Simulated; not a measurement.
**Run report: Al2H4O, single-point calculation**

Al2H4O, computed with RKS PBE-D4/def2-TZVPP.

The geometry comes from this level: PBE0-D4/def2-TZVP.

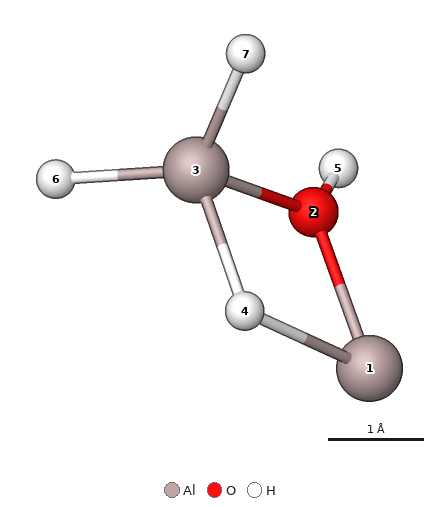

The structure as given in the input (ball-and-stick view, seen at a tilt; atoms are numbered from 1 in the order of the input). Sticks mark near contacts.

Input file:
```yaml
crystal:
  periodic: [false, false, false]
  atoms:
    - {symbol: Al, position_ang: [-1.467368, 0.214344, -0.816930]}
    - {symbol: O, position_ang: [-0.080299, 0.927441, 0.220491]}
    - {symbol: Al, position_ang: [1.111190, -0.495270, 0.160126]}
    - {symbol: H, position_ang: [-0.120512, -1.177546, -0.792226]}
    - {symbol: H, position_ang: [-0.021699, 1.777409, 0.656427]}
    - {symbol: H, position_ang: [1.204998, -1.201182, 1.578457]}
    - {symbol: H, position_ang: [2.381926, -0.121175, -0.713721]}
basis:
  gaussian: {orbitals: def2-TZVPP}
hamiltonian: {xc: pbe, dispersion: d4}
```

Run as:
```bash
dft run in.yaml --threads 2 --pin off --events-out ev --progress --plain --max-ram 4352MiB
```

The program's output:
```
Functional definition: PBE
  name "PBE"
  cite "Perdew, Burke & Ernzerhof, Phys. Rev. Lett. 77, 3865 (1996) doi:10.1103/PhysRevLett.77.3865"
  parent pbe
  parameter kappa = 0.804
  parameter beta = 0.06672455060314922
  exchange = pbe_x(kappa = kappa, mu = beta*pi^2/3)
  correlation = pbe_c(beta = beta)
925 factors; their error is unknown
mean field evaluation 1: about -15291.5719 eV, gradient 6.4e1 eV
mean field evaluation 2: about -15232.4994 eV, gradient 1.7e2 eV
mean field evaluation 4: about -15298.5823 eV, gradient 8.6e0 eV
mean field evaluation 8: about -15298.8537 eV, gradient 1.5e-1 eV
mean field evaluation 16: about -15298.8460 eV, gradient 7.3e-5 eV
mean field -15298.84602882 eV, -562.2222216287 hartree, gradient 7.3e-5 eV, S^2 0.000000; 0 other end points of the search recorded, 0 dependent functions left out
reference -15298.84607223 eV, -562.2222232241 hartree; 19, 19 occupied and 152, 152 virtual orbitals, 925 factors
Total energy: -15298.97989311 eV, -562.2271410508 hartree
```

Results in brief:

- outcome: converged
- total energy: −15298.9799 eV
- mean-field energy: −15298.8461 eV
- dispersion energy: −0.1338 eV
- SCF solution under orbital rotations: stable
- hardware: 2 threads of Arm Neoverse V1, 23 GiB of memory available, shared host
- wall time: 1.7 s (CPU time 3.2 s)
- peak memory: 0.18 GiB
